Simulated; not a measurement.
**Field-gradient calculation, with input and output: CdS**

CdS (4 atoms in the cell), computed with DFT, PBE, plane waves, PAW, no spin polarisation.

Figures and captions count atoms from 1; the log counts them from 0 in places.

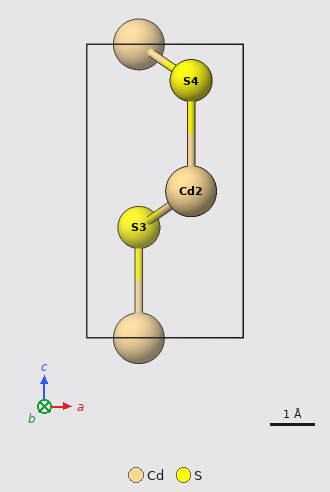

Fig. 1: The structure as given in the input (ball-and-stick view of the cell of the calculation, along the b axis; atoms are numbered from 1 in the order of the input).

**Results in brief**

- outcome: converged
- space group (tolerance 0.01 Å): P6₃mc (186)
- electrons treated: 52
- free energy: −18315.6301 eV
- Fermi energy: 7.340 eV
- gap on the k-point mesh: 1.20 eV
- pressure: 2.09 GPa
- field gradient V_zz (10²¹ V/m²): Cd 0.32, Cd 0.32, S 0.0024, S 0.0024
- largest force (length of the vector), held atoms and coordinates included: 0.002 eV/Å
- hardware: 1 thread of AMD EPYC (Zen 5), 64 GiB of memory available, shared host
- wall time: 1.1 s
- peak memory: 0.36 GiB

**Remarks**

Settings chosen away from the usual ones: scf.initial_density.chi_scale = 0.0, kpoints.mp_grid.grid = [5, 5, 3]. These settings are looser than, or depart from, a standard set-up, so the numbers are not reference values for this system. Warnings of the run: the field gradients leave out spin–orbit coupling.

**Input**
```yaml
crystal:
  lattice:
    - [4.15, 0.0, 0.0]
    - [-2.075, 3.5940054257, 0.0]
    - [0.0, 0.0, 6.737]
  atoms:
    - { symbol: Cd, position: [0.3333333333, 0.6666666667, -0.0010291485] }
    - { symbol: Cd, position: [0.6666666667, 0.3333333333, 0.4989708515] }
    - { symbol: S, position: [0.3333333333, 0.6666666667, 0.3760291485] }
    - { symbol: S, position: [0.6666666667, 0.3333333333, 0.8760291485] }
kpoints:
  mp_grid: { grid: [5, 5, 3] }
scf:
  occupations: { method: fermi_dirac, width: 0.02 }
  initial_density: { chi_scale: 0.0 }
hamiltonian:
  xc: pbe
  pseudopotentials: { kind: paw, frozen_core: stored }
output:
  forces: true
  stress: true
  populations: true
  efg: { quadrupole_moments_barn: { S: -0.0694 } }
```

Run as:
```bash
dft run input.yaml --threads 1 --pin off --max-ram 3072MiB --backend cpu --events-out ev --progress --plain --runs-dir out
```

**Output**
```
Cd: output.efg is read without spin–orbit coupling, which moves field gradients at and beside such atoms by some per cent and up to a factor of two; PAW files take it under magnetization.noncollinear and magnetization.spin_orbit
Engine: dft, x86_64-unknown-linux-gnu
Pseudopotentials: kind: paw
Pseudopotential: Cd, paw, valence charge 20, recommended cutoff 420 eV (normal), Cd.paw
Pseudopotential: S, paw, valence charge 6, recommended cutoff 420 eV (normal), S.paw
Functional definition: PBE
  parameter kappa = 0.804
  parameter beta = 0.06672455060314922
  exchange = pbe_x(kappa = kappa, mu = beta*pi^2/3)
  correlation = pbe_c(beta = beta)
Crystal: 4 atoms, lattice volume = 100.483 Å³
Basis set: ecut = 420 eV, 1973 PW (Γ), exchange–correlation on 60×60×96 points (8 copies of the dense FFT grid, shifted against one another)
Bands: 32, of which v1, the nominal top of the filled ones, is band 26 counted from 1 (25 counted from 0)
Symmetry: 12 space group operations
Space group: P63mc (ITA 186), of the structure as read, at distance tolerance 4.6e-5 Å
k-points: 10 of 75 (time reversal used)
Non-local potential: Cd, projectors of the file, l = 0: 3, l = 1: 2, l = 2: 2, l = 3: 1
Non-local potential: S, projectors of the file, l = 0: 2, l = 1: 2, l = 2: 2
PAW form: soft (Blöchl's): semilocal exchange-correlation on the pseudo side does not see the compensation charge
PAW one-centre angular grid: Cd, 590 points (default); XC on 64 Gauss nodes
PAW one-centre angular grid: S, 110 points (default); XC on 64 Gauss nodes
Initial density: superposition of atomic densities (chi_scale 0, normalization cell)
Initial wavefunctions: pseudopotential atomic-orbital guess
Functional: x = pbe(κ = 0.804, μ = 0.2195149727645171), c = pbe(β = 0.06672455060314922)
SCF iter   1: F=—  HF=-18316.729909 eV  |F-HF|=—  |Δ(HF+E_count)|=         —  Δρ=4.15e-2  dr2=3.48e0  ethr=3.10e-3  ⟨swp⟩=6.0  Hψ=1256  notcnv=0
preconditioner: auto → Resta (q_TF=auto, 2.445 Å⁻¹)  ε∞=4.9  [insulator: Δε(μ)=1.783 eV  Ē_g=11.224 eV  σ=0.020 eV  W_gap=1.00  n_scr=22 (ndim 8)  ℏωp=22.2 eV  f_vac=0.073  D(μ)=0.00/eV (n_scr^D=0)  ε∞_Penn≈4.9]
SCF iter   2: F=—  HF=-18315.761507 eV  |F-HF|=—  |Δ(HF+E_count)|=   9.68e-1  Δρ=1.90e-2  dr2=5.54e-1  ethr=3.10e-3  ⟨swp⟩=2.7  Hψ=511  notcnv=0  defer=17
SCF iter   3: F=—  HF=-18315.622212 eV  |F-HF|=—  |Δ(HF+E_count)|=   1.39e-1  Δρ=6.03e-3  dr2=3.23e-2  ethr=1.06e-3  ⟨swp⟩=2.4  Hψ=493  notcnv=0  defer=14
SCF iter   4: F=—  HF=-18315.628123 eV  |F-HF|=—  |Δ(HF+E_count)|=   5.91e-3  Δρ=1.77e-3  dr2=2.86e-3  ethr=6.21e-5  ⟨swp⟩=2.2  Hψ=473  notcnv=0  defer=14
SCF iter   5: F=—  HF=-18315.629416 eV  |F-HF|=—  |Δ(HF+E_count)|=   1.29e-3  Δρ=4.59e-4  dr2=2.80e-4  ethr=5.51e-6  ⟨swp⟩=2.0  Hψ=512  notcnv=0  defer=14
SCF iter   6: F=—  HF=-18315.629985 eV  |F-HF|=—  |Δ(HF+E_count)|=   5.69e-4  Δρ=1.09e-4  dr2=1.87e-5  ethr=5.39e-7  ⟨swp⟩=2.0  Hψ=524  notcnv=0  defer=14
SCF iter   7: F=—  HF=-18315.630131 eV  |F-HF|=—  |Δ(HF+E_count)|=   1.46e-4  Δρ=2.15e-5  dr2=5.78e-7  ethr=3.61e-8  ⟨swp⟩=2.0  Hψ=495  notcnv=0  defer=14
SCF iter   8: F=-18315.630133 eV  HF=-18315.630133 eV  |F-HF|=7.01e-8  |Δ(HF+E_count)|=   2.01e-6  Δρ=4.84e-6  dr2=3.52e-8  ethr=1.92e-10  ⟨swp⟩=10.8  Hψ=1498  notcnv=0
SCF 1 converged in 8 iterations: F = -18315.630133 eV  dr2 = 3.52e-8
  greatest PAW one-centre occupation: 1.000 electrons in one spin orbital (limit 2), on the Cd atom at site 0 (counted from 0), in its partial waves of l = 0
```

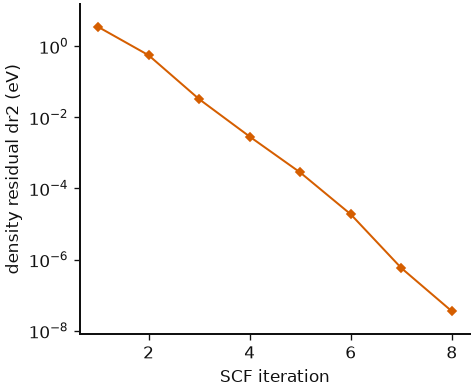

Fig. 2: Convergence of the self-consistent field: density residual dr2 against the SCF iteration. The residual falls at every step.

```
SCF converged after 8 iterations
Free energy (F): -18315.630133 eV
Harris-Foulkes:  -18315.630133 eV  (|F-HF|=7.01e-8)
Internal energy: -18315.630133 eV  (E = F + TS)
E sigma→0 (E₀):  -18315.630133 eV
Fermi energy:    7.340093 eV
--- Per-component energies (eV) ---
  E_band       = -1020.588839
  E_kinetic    = 1223.538074
  E_local      = -8071.998308  (includes V_loc(G=0)·N_el)
  E_nonlocal   = 124.356784
  E_hartree    = 3706.169387
  E_xc         = -547.691280
  E_vxc        = -618.090168  (∫ρ·V_xc dr)
  E_paw        = -9367.661064  (= ΣΔE_a)
  E_vpaw       = -1090.730025  (= ΣTr[D̂ρ^β])
  E_aug_tail   = 0.000032  (compensation charges beyond the density's cutoff)
  E_ewald      = -5382.343759
  E_smearing   = -0.000000  (= −TS)
  E_closure    = -0.000000  (closes the sum)
  Σ components = -18315.630133   (vs F -18315.630133, Δ=0.00e0)
--- Forces (eV/Å), atoms counted from 1 ---
  atom   1  Cd    -0.00000000     0.00000000     0.00238615
  atom   2  Cd     0.00000000    -0.00000000     0.00238615
  atom   3  S     -0.00000000     0.00000000    -0.00239635
  atom   4  S      0.00000000    -0.00000000    -0.00239635
  max |Σ_I F_I| component: 2.04e-5 eV/Å
--- Stress (GPa, compression-positive) ---
        2.062541       0.000000      -0.000000
        0.000000       2.062541      -0.000000
       -0.000000      -0.000000       2.135421
  P = ⅓ Tr σ = 2.0868 GPa (20.868 kbar)
--- PAW observables at the nuclei: V_zz in 10²¹ V/m², potentials from the cell's mean, atoms counted from 1 ---
  atom   1  Cd V_zz =    +0.318147   η = 0.0000   by run symmetry: allowed
            electrostatic potential = -7703.996256 V   contact ρ = none
  atom   2  Cd V_zz =    +0.318147   η = 0.0000   by run symmetry: allowed
            electrostatic potential = -7703.996256 V   contact ρ = none
  atom   3  S  V_zz =    +0.002436   η = 0.0000   by run symmetry: allowed   C_q = -0.0041 MHz
            electrostatic potential = -1633.484927 V   contact ρ = none
  atom   4  S  V_zz =    +0.002436   η = 0.0000   by run symmetry: allowed   C_q = -0.0041 MHz
            electrostatic potential = -1633.484927 V   contact ρ = none
--- Band table (eV; the first three rows and the last of 10) ---
  k-point 0: bands = ["-94.5372", "-94.5372", "-55.6103", "-55.6099", "-55.6099", "-55.6097", "-55.6097", "-55.6097", "-5.5561", "-5.1323", "-0.9232", "-0.9182", "-0.9182", "-0.8360", "-0.8360", "-0.5134", "-0.5134", "-0.4238", "-0.4238", "-0.0859", "2.4360", "5.9893", "5.9893", "6.6959", "6.7334", "6.7334", "7.9315", "9.5026", "13.1908", "13.1908", "13.5155", "14.2788"]
  k-point 1: bands = ["-94.5372", "-94.5372", "-55.6102", "-55.6099", "-55.6098", "-55.6098", "-55.6098", "-55.6098", "-5.4477", "-5.2348", "-0.9026", "-0.9026", "-0.8616", "-0.8616", "-0.8365", "-0.4867", "-0.4867", "-0.4786", "-0.4419", "-0.4419", "3.4196", "5.2459", "6.1661", "6.1661", "6.5375", "6.5375", "9.1531", "9.6144", "12.8542", "13.3232", "13.3232", "13.4478"]
  k-point 2: bands = ["-94.5372", "-94.5372", "-55.6103", "-55.6100", "-55.6099", "-55.6099", "-55.6098", "-55.6098", "-5.4267", "-5.0781", "-0.8816", "-0.8686", "-0.8156", "-0.7659", "-0.7628", "-0.5404", "-0.5086", "-0.4684", "-0.4130", "-0.0030", "2.6833", "4.7423", "5.2417", "5.5669", "6.4111", "6.4754", "9.3378", "10.5527", "12.3525", "13.3638", "13.6565", "14.1160"]
  k-point 9: bands = ["-94.5372", "-94.5372", "-55.6103", "-55.6102", "-55.6101", "-55.6100", "-55.6099", "-55.6099", "-5.0707", "-5.0296", "-0.7876", "-0.7616", "-0.7172", "-0.6661", "-0.5493", "-0.5185", "-0.4683", "-0.4515", "-0.0274", "0.0400", "2.6934", "2.9051", "4.3318", "4.9980", "5.2429", "5.6555", "10.7584", "11.3502", "12.4574", "12.4811", "13.2073", "14.1149"]
--- Löwdin populations: 4 sites ---
  site symbol       q [e]
     0     Cd     18.7265
     1     Cd     18.7265
     2      S      7.0818
     3      S      7.0818
  spilling = 0.007373 (of n_electrons = 52.000000)
```

**File populations.tsv**
```
# site	symbol	l	j	q
# orbitals = lowdin
# n_electrons = 52.000000
# spilling = 0.007373
0	Cd	0_4S	-	1.996860
0	Cd	0_5S	-	0.751816
0	Cd	1_4P	-	5.999168
0	Cd	2_4D	-	9.978616
1	Cd	0_4S	-	1.996860
1	Cd	0_5S	-	0.751816
1	Cd	1_4P	-	5.999168
1	Cd	2_4D	-	9.978616
2	S	0_3S	-	1.876299
2	S	1_3P	-	5.205537
3	S	0_3S	-	1.876299
3	S	1_3P	-	5.205537
```
